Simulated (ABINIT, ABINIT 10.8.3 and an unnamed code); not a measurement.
**Excitons of Rb2LiAlF6 (Fm-3m): kernels and approximations**

Wanted: excitons and ε₂ of Rb2LiAlF6 (Fm-3m), with cost.

Program: ABINIT 10.8.3 and the unnamed code. Level of theory: PBEsol and many-body steps on it, plane waves. Results are calculated unless marked as measured.

### Step 1. The structure

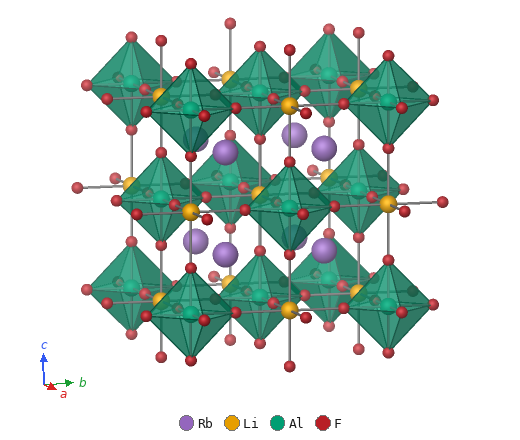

The cell as given, slightly off an axis (rubidium purple, lithium orange, aluminium teal, fluorine red). This picture shows the conventional cell, with its axes. Some periodic images of atoms are drawn too.

The cell and positions are those that the Materials Project relaxed with its own functionals (PBE, PBE+U or r2SCAN), kept fixed.

### Step 2. Empty states on the mesh, 2×2×2 mesh, 111 bands

This step: ABINIT 10.8.3; DFT, PBEsol, plane waves, norm-conserving pseudopotentials.

The sums over transitions need many empty states on a uniform mesh; this step solves for them.

File run.abi:

```
acell 3*1.0 Angstrom
rprim 
  0.000000000000 4.113943000000 4.113943000000
  4.113943000000 0.000000000000 4.113943000000
  4.113943000000 4.113943000000 -0.000000000000
ntypat 4
znucl 37 3 13 9
natom 10
typat 1 1 2 3 4 4 4 4 4 4
xred 
  0.750000000000 0.750000000000 0.750000000000
  0.250000000000 0.250000000000 0.250000000000
  0.500000000000 0.500000000000 0.500000000000
  0.000000000000 -0.000000000000 -0.000000000000
  0.774175000000 0.225825000000 0.225825000000
  0.225825000000 0.225825000000 0.774175000000
  0.225825000000 0.774175000000 0.774175000000
  0.225825000000 0.774175000000 0.225825000000
  0.774175000000 0.225825000000 0.774175000000
  0.774175000000 0.774175000000 0.225825000000
pp_dirpath "pseudos"
pseudos "Rb.upf, Li.upf, Al.upf, F.upf"
ecut 36
ngkpt 2 2 2
nshiftk 1
shiftk 0 0 0
kptopt 1
chksymbreak 0
iscf -2
irdden 1
istwfk *1
nband 111
nbdbuf 10
tolwfr 1e-09
nstep 60
prtvol 0
indata_prefix "in"
outdata_prefix "out"
tmpdata_prefix "tmp"
```

Started as:

```sh
$ OMP_NUM_THREADS=1 mpirun -n 4 abinit run.abi > log
```

Numbers of over 12 decimals in the logs are rounded to 6 here.

Output:

```text
.Version 10.8.3 of ABINIT. v10.8.2 released Aug 2026.

 Symmetries : space group Fm -3 m (#225); Bravais cF (face-center cubic)
[... echo of the input left out ...]
== DATASET  1 ==================================================================
-   mpi_nproc: 4, omp_nthreads: 1 (-1 if OMP is not activated)
-    --> not optimal distribution: autoparal keyword recommended in input file <--

--- !DatasetInfo
iteration_state: {dtset: 1, }
dimensions: {natom: 10, nkpt: 3, mband: 111, nsppol: 1, nspinor: 1, nspden: 1, mpw: 9756, }
cutoff_energies: {ecut:  36.0, pawecutdg:  -1.0, }
[...]
1.09255    1.09255    1.09255    1.17081    1.17081    1.18236    1.18236    1.18236
   1.18822    1.18822    1.18822    1.22399    1.22399    1.22496    1.28892    1.33132
   1.34568    1.34568    1.34568    1.43178    1.43276    1.43350    1.43647
 prteigrs : prtvol=0 or 1, do not print more k-points.

== END DATASET(S) ==============================================================
================================================================================

 -outvars: echo values of variables after computation  --------
            nband         111
             nkpt           3
          spgroup         225
 [... the other variables as echoed above ...]

 Calculation completed.
```

The job ended after 41 s (4 MPI ranks of Intel Xeon Platinum 8488C (Sapphire Rapids), shared host; peak memory 0.44 GiB; 2.7 min of CPU time).

Numbers from this step:

- gap: 7.106 eV
- k of the valence top: 0, 0, 0
- k of the conduction bottom: 0, 0, 0
- least direct gap: 7.106 eV
- k points computed: 3
- lowest point of the top converged band, above the valence top: 34.29 eV

On this mesh the gap is 7.106 eV.

The density comes from a self-consistent run that is not shown.

### Step 3. Screening, 2×2×2 mesh, 101 bands, screening to 98 eV

The RPA dielectric matrix is built and inverted for each q.

This step: RPA screening on PBEsol, plane waves, norm-conserving pseudopotentials.

run.abi, as its differences from that of step 2:

```diff
@@ -28,10 +28,11 @@
 chksymbreak 0
-iscf -2
-irdden 1
 istwfk *1
-nband 111
-nbdbuf 10
-tolwfr 1e-09
-nstep 60
-prtvol 0
+occopt 1
+irdwfk 1
+optdriver 3
+nband 101
+ecuteps 3.6
+inclvkb 2
+awtr 1
+symchi 1
 indata_prefix "in"
```

Output:

```text
.Version 10.8.3 of ABINIT. v10.8.2 released Aug 2026.

 Symmetries : space group Fm -3 m (#225); Bravais cF (face-center cubic)
[... echo of the input left out ...]
== DATASET  1 ==================================================================
-   mpi_nproc: 4, omp_nthreads: 1 (-1 if OMP is not activated)

--- !DatasetInfo
iteration_state: {dtset: 1, }
dimensions: {natom: 10, nkpt: 3, mband: 101, nsppol: 1, nspinor: 1, nspden: 1, mpw: 9756, }
cutoff_energies: {ecut:  36.0, pawecutdg:  -1.0, }
[...]
--------------------------------------------------------------------------------
[... chi0 elements left out ...]
 For q-point:  0.000010 0.000020 0.000030
  dielectric constant =   2.0673
  dielectric constant without local fields =   2.2351

  Average fulfillment of the sum rule on Im[epsilon] for q-point    1 :     34.83  [%]
[... wings left out ...]
  q-point number  2        q = ( 0.500000, 0.000000, 0.000000) [r.l.u.]
--------------------------------------------------------------------------------
[... chi0 elements left out ...]
  Average fulfillment of the sum rule on Im[epsilon] for q-point    2 :     41.17  [%]

 [... 1 further q-points ...]
```

Run time: 31 s. Hardware: 4 MPI ranks; peak memory 1.5 GiB; 2.1 min of CPU time.

This step gave:

| Quantity | Value |
| --- | --- |
| ε∞ with local fields, on this mesh, along the program's q direction | 2.067 |
| the same without local fields | 2.235 |
| plasma frequency | 25.56 eV |
| plane waves in the screening matrix | 331 |

Local fields lower ε∞ by 8 %. On a Γ-centred mesh this coarse the value itself is usually too large, while a short band sum pulls it down.

### Step 4. Self-energy, 2×2×2 mesh, 101 bands, screening to 98 eV

The self-energy is evaluated for the states that the input lists, and the levels follow from it, in one-shot runs by the linearised quasiparticle equation.

This step: G0W0 on PBEsol, plane waves, norm-conserving pseudopotentials.

run.abi, as its differences from that of step 3:

```diff
@@ -31,8 +31,15 @@
 irdwfk 1
-optdriver 3
+optdriver 4
 nband 101
+gwcalctyp 0
+ecutsigx 36
+symsigma 1
+nkptgw 1
+kptgw 
+  0.0000000000 0.0000000000 0.0000000000
+bdgw 
+  31 37
 ecuteps 3.6
-inclvkb 2
-awtr 1
-symchi 1
+irdscr 1
+ppmodel 1
 indata_prefix "in"
```

Output:

```text
.Version 10.8.3 of ABINIT. v10.8.2 released Aug 2026.

 Symmetries : space group Fm -3 m (#225); Bravais cF (face-center cubic)
[... echo of the input left out ...]
== DATASET  1 ==================================================================
-   mpi_nproc: 4, omp_nthreads: 1 (-1 if OMP is not activated)

--- !DatasetInfo
iteration_state: {dtset: 1, }
dimensions: {natom: 10, nkpt: 3, mband: 101, nsppol: 1, nspinor: 1, nspden: 1, mpw: 9756, }
cutoff_energies: {ecut:  36.0, pawecutdg:  -1.0, }
[...]
35   8.752  -9.683  -4.677  -2.383   0.900  -0.111  -7.323   2.360  11.113
       36   8.752  -9.683  -4.677  -2.383   0.900  -0.111  -7.323   2.360  11.113
       37   8.752  -9.683  -4.677  -2.383   0.900  -0.111  -7.323   2.360  11.113

== END DATASET(S) ==============================================================
================================================================================

 -outvars: echo values of variables after computation  --------
           etotal      0.0000000000E+00
            nband         101
             nkpt           3
          spgroup         225
 [... the other variables as echoed above ...]

 Calculation completed.
```

Elapsed: 7.5 s, on 4 MPI ranks; peak memory 1.1 GiB; 29 s of CPU time.

This step gave:

| Item | Value |
| --- | --- |
| G0W0 gap on the points computed | 11.03 eV |
| starting gap on the mesh | 7.106 eV |
| k of the valence top | 0, 0, 0 |
| k of the conduction bottom | 0, 0, 0 |
| least direct G0W0 gap on the computed points | 11.03 eV |

The gap on the mesh goes from 7.11 eV to 11.03 eV, a correction of +3.93 eV.

The gap opens by 3.925 eV; the next steps shift the empty bands rigidly by 3.925 eV.

### Step 5. Excitons

Optical absorption needs the electron-hole interaction, solved here in a basis of vertical transitions on the mesh.

This step: Bethe-Salpeter equation on PBEsol with a scissors shift, plane waves, norm-conserving pseudopotentials.

run.abi, as its differences from that of step 4:

```diff
@@ -31,15 +31,17 @@
 irdwfk 1
-optdriver 4
-nband 101
-gwcalctyp 0
-ecutsigx 36
-symsigma 1
-nkptgw 1
-kptgw 
-  0.0000000000 0.0000000000 0.0000000000
-bdgw 
-  31 37
+optdriver 99
+bs_calctype 1
+mbpt_sciss 3.925 eV
+bs_loband 16
+nband 40
+bs_exchange_term 1
+bs_coulomb_term 11
+bs_coupling 0
+bs_algorithm 1
+bs_freq_mesh 0 17 0.1 eV
+zcut 0.15 eV
 ecuteps 3.6
+ecutwfn 18
+inclvkb 2
 irdscr 1
-ppmodel 1
 indata_prefix "in"
```

Output:

```text
.Version 10.8.3 of ABINIT. v10.8.2 released Aug 2026.

 Symmetries : space group Fm -3 m (#225); Bravais cF (face-center cubic)
[... echo of the input left out ...]
== DATASET  1 ==================================================================
-   mpi_nproc: 4, omp_nthreads: 1 (-1 if OMP is not activated)

--- !DatasetInfo
iteration_state: {dtset: 1, }
dimensions: {natom: 10, nkpt: 3, mband: 40, nsppol: 1, nspinor: 1, nspden: 1, mpw: 3479, }
cutoff_energies: {ecut:  18.0, pawecutdg:  -1.0, }
electrons: {nelect:   6.60000000E+01, charge:   0.00000000E+00, occopt:   1.00000000E+00, tsmear:   1.00000000E-02, }

 Exciton: Calculation of dielectric properties by solving the Bethe-Salpeter equation
 in frequency domain and reciprocal space on a transitions basis set.
 Based on a program developed by L. Reining, V. Olevano, F. Sottile,
 S. Albrecht, and G. Onida. Incorporated in ABINIT by M. Giantomassi.

.Using double precision arithmetic ; gwpc =  8

[... cell and pseudopotentials left out ...]
--------------------------------------------------------------------------------

 ==== K-mesh for the wavefunctions ====
 Number of points in the irreducible wedge :     3
[... list of points left out ...]
 Together with 48 symmetry operations and time-reversal symmetry
 yields     8 points in the full Brillouin Zone.

 ==== Q-mesh for the screening function ====
 Number of points in the irreducible wedge :     3
[... list of points left out ...]
 Together with 48 symmetry operations and time-reversal symmetry
 yields     8 points in the full Brillouin Zone.

 vcoul_init : cutoff-mode = AUXILIARY_FUNCTION
 q-points for optical limit:   1
     1)      0.000010    0.000020    0.000030
 setmesh: FFT mesh size selected  =    32x   32x   32
          total number of points  =        32768

 ==== Fundamental parameters for the solution of the Bethe-Salpeter equation: ====
 Algorithm: Direct diagonalization.
 Dimension of the v, W matrices,  npweps  = 331
 Cutoff for the wavefunctions,    npwwfn  = 3479
 Number of k-points in the IBZ,   nkibz   = 3
 Highest empty band included,     nband   = 40
 === Spin UP ===
 Number of resonant transitions          1008
 Lowest occupied state                   16
 Highest occupied state                  33
 Lowest unoccupied state                 34
 Highest unoccupied state                40
 Minimum frequency [eV]           Emin    =   0.00
 Maximum frequency [eV]           Emax    =  17.00
 Frequency step [eV]              dE      =   0.10
 Lorentzian broadening [eV]       eta     =   0.15
 RPA L0 with KS energies and KS wavefunctions
 Scissors operator energy [eV] =          3.92
 Local fields effects (v term) included
 Excitonic effects (W term) included
 Full W_GG' included
 W is read from an external SCR file
 Resonant-only calculation (Hermitian case)

 Calculating epsilon_Macro(q-->0,w), along the following directions:
 q = (  1.428718  0.000000  0.000000) [r.l.u.]
 q = (  0.000000  1.428718  0.000000) [r.l.u.]
 q = (  0.000000  0.000000  1.428718) [r.l.u.]
 q = (  0.000000  1.237306  1.237306) [r.l.u.]
 q = (  1.237306  0.000000  1.237306) [r.l.u.]
 q = (  1.237306  1.237306  0.000000) [r.l.u.]
 Number of electrons calculated from density =   65.8888; Expected =   66.0000
 average of density, n =  0.070115
 r_s =    1.5044
 omega_plasma =   25.5423 [eV]

. Writing resonant excitonic Hamiltonian on file out_BSR; file size=   0.01 [Gb].
 Direct diagonalization of the resonant excitonic Hamiltonian, Matrix size= 1008
. Using LAPACK sequential version.
 Excitonic eigenvalues in eV up to n=   32
   9.18519   9.18679   9.19004   9.52327   9.52790   9.52976   9.79524   9.80196
   9.80214  10.37649  10.37743  10.47381  10.49668  10.49730  10.86875  10.88150
  10.88420  11.09559  11.12217  11.12245  11.16923  11.20651  11.20843  11.50563
  11.52692  11.53072  11.53088  11.55390  11.56616  11.56723  11.56940  11.57456

 First excitonic eigenvalue=    9.19 [eV]
 Last  excitonic eigenvalue=   19.17 [eV]

 GW  direct gap      11.03  0.00 [eV]
 EXC direct gap       9.19  0.00 [eV]
 EXC binding energy   1.85  0.00 [eV]

 Excitonic eigenvalues up to the GW energy gap [eV]
  1 (  9.19  0.00)
  2 (  9.19  0.00)
  3 (  9.19  0.00)
  4 (  9.52  0.00)
  5 (  9.53  0.00)
  6 (  9.53  0.00)
[...]
15 ( 10.87  0.00)
 16 ( 10.88  0.00)
 17 ( 10.88  0.00)

 Macroscopic dielectric function:
 omega [eV] <KS_RPA_nlf>  <GW_RPA_nlf>  <BSE>
   0.0000   1.4368   0.0000   1.3172   0.0000   1.4033   0.0000
   0.1000   1.4368   0.0001   1.3172   0.0000   1.4034   0.0001
   0.2000   1.4370   0.0003   1.3172   0.0001   1.4035   0.0002
   0.3000   1.4372   0.0004   1.3173   0.0001   1.4036   0.0003
   0.4000   1.4375   0.0005   1.3174   0.0002   1.4039   0.0004
   0.5000   1.4379   0.0006   1.3176   0.0002   1.4042   0.0005
   0.6000   1.4383   0.0008   1.3177   0.0003   1.4045   0.0006
   0.7000   1.4389   0.0009   1.3179   0.0003   1.4050   0.0007
   0.8000   1.4395   0.0010   1.3182   0.0004   1.4054   0.0008
   0.9000   1.4402   0.0012   1.3184   0.0004   1.4060   0.0009

 Writing KS-RPA macroscopic dielectric function without local fields to file: out_RPA_NLF_MDF
 Writing GW-RPA macroscopic dielectric function without local fields to file: out_GW_NLF_MDF
 Writing EXC Macroscopic dielectric function to file: out_EXC_MDF

== END DATASET(S) ==============================================================
================================================================================

 -outvars: echo values of variables after computation  --------
           etotal      0.0000000000E+00
            nband          40
             nkpt           3
          spgroup         225
 [... the other variables as echoed above ...]

 Calculation completed.
```

Wall time 58 s (4 MPI ranks); peak memory 0.65 GiB.

Numbers from this step:

```yaml
direct_gap_of_the_transition_levels: 11.03 eV
transitions_in_the_window: 1008
first_strong_exciton_over_a_fiftieth_of_the_strongest_listed: 9.523 eV
lowest_state: 9.185 eV
binding_of_the_lowest_state_below_the_direct_gap: 1.846 eV
coulomb_term_of_one_mesh_cell: 1.908 eV
```

The binding is 0.97 times the screened Coulomb term of one mesh cell (1.91 eV), so it is not shown settled.

The lowest state lies at 9.185 eV, 1.846 eV under the direct gap.

Lines within 3 meV are set at the lowest of them, and the highest group, which the list may cut short, is left out; lines within 3 meV are set at the lowest of them, and the highest group, which the list may cut short, is left out. Lines of the exciton spectrum (strongest = 100):

```
position (eV)  lines merged  oscillator strength, relative
        9.185             2                            0.6
        9.190             1                            0.0
        9.523             1                             53
        9.528             2                            100
        9.795             1                            0.0
        9.802             2                            0.0
       10.377             2                            0.1
       10.474             1                            0.0
       10.497             2                            0.1
```

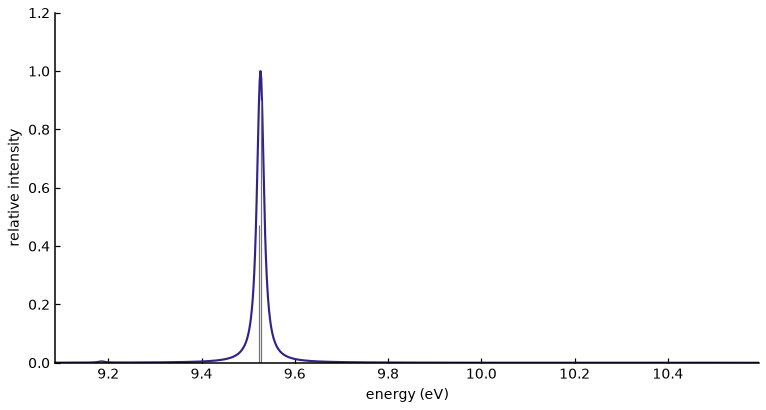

The exciton spectrum, broadened with Lorentzians of width 0.016 eV; bars mark the lines.

The ε₂ has structure finer than the step of the table below, so its rows give means over 1 eV, whole bins alone (the curve runs from 0 to 16.9 eV). Peaks (eV: height): BSE 9.5: 3.88, 11.1: 5.10, 12.7: 1.16; no electron-hole interaction 11.4: 1.02, 13.4: 3.37, 14.9: 2.58; Kohn-Sham, no shift 7.4: 1.05, 9.5: 3.56, 11.0: 2.63, 12.9: 1.63.

Mean over the three Cartesian directions of q; broadening 0.15 eV; transition window only. Limits: finite bands, cutoff and mesh; no spin-orbit coupling; coarse k mesh; exciton not shown settled in the k mesh. ε₂ against photon energy; means over each step:

```
photon energy (eV)      BSE  no electron-hole interaction  Kohn-Sham, no shift
                 1  0.00100                        4.7e-4              0.00130
                 2  0.00213                        9.8e-4              0.00277
                 3  0.00351                       0.00154              0.00469
                 4  0.00540                       0.00222              0.00758
                 5  0.00827                       0.00310               0.0128
                 6   0.0133                       0.00427               0.0272
                 7   0.0241                       0.00601                0.314
                 8   0.0592                       0.00880                0.229
                 9    0.789                        0.0142                0.788
                10     1.07                        0.0302                 1.55
                11     2.12                         0.368                 1.98
                12    0.722                         0.183                0.841
                13    0.910                          1.03                 1.08
                14    0.567                          1.38                0.153
                15    0.486                          2.06                0.117
                16    0.245                         0.734               0.0300
```

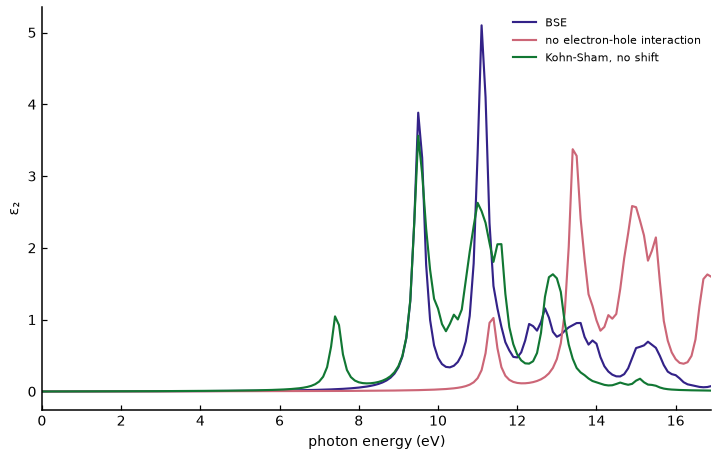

ε₂, plotted against photon energy.

(Part 1 of 3 ends here.)

[Paths, hosts, dates, memory and timing lines, banners, echoed tables and standing remarks are left out of the program output.]

[Logs are printed without paths, hosts, clocks, repeated set-up lines and the standing remarks that a program may print on its own settings, such as how far it seeks lower states.]

[Runs of the session that timed out or met a known fault of the program may be left out.]

[Hosts, paths, dates, database ids (printed as entryN), source tags and the programs' standing remarks are cut or masked in the printed files.]

[G0W0 gaps are taken among the corrected bands and points alone; a level outside them can change the order at an edge.]

[Where the unnamed code stands beside ABINIT at settings called matched, ABINIT's density can come from a denser mesh and the files from another edition; pairs whose starting gaps differed by over 0.03 eV were left out, so agreement reads better than it is.]
